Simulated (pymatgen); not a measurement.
# In₂Bi: X-ray powder diffraction

In₂Bi is hexagonal, space group P6₃/mmc (No. 194). This is a computed pattern, not a measured one: kinematic X-ray intensities for Mo Kα radiation (0.7107 Å) from 1° to 30°, with B factors of 0.2 to 0.4 Å² and neutral spherical atoms. Lines under 0.5 % of the strongest are left out.

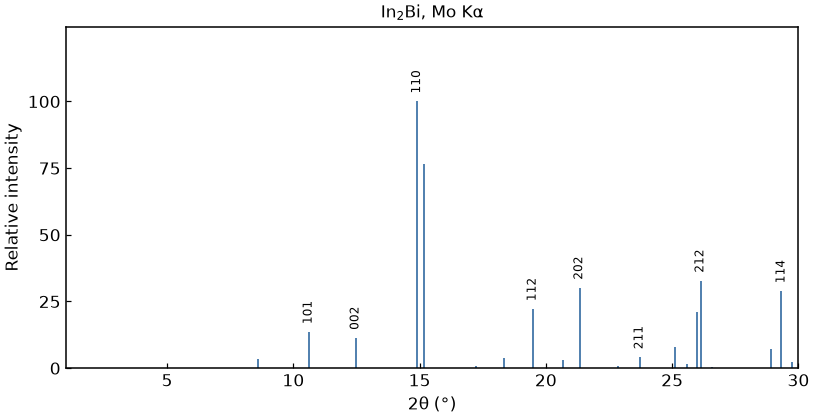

## Exercises

1. Which spacing of lattice planes gives the strongest line?
2. Where would the line at 21.34° stand with Cr Kα radiation (2.291 Å)?
3. (110) stands at 14.91° and (002) at 12.48°. What are a and c of this hexagonal cell?

## Answers

1. d = λ / (2 sin θ) = 0.7107 / (2 × sin 7.460°) = 2.737 Å; the planes are (110).
2. The spacing stays at 1.920 Å, so sin θ = 2.291 / (2 × 1.920) = 0.5966 and 2θ = 73.3°.
3. (110) gives a = d√(4(h² + hk + k²)/3) = 2.738 × 2.000 = 5.48 Å; (002) gives c = 2d = 2 × 3.270 = 6.54 Å.

The run (pymatgen, X-ray powder pattern, In2Bi) took 1.4 s on 1 thread of Arm Neoverse V1, shared host.
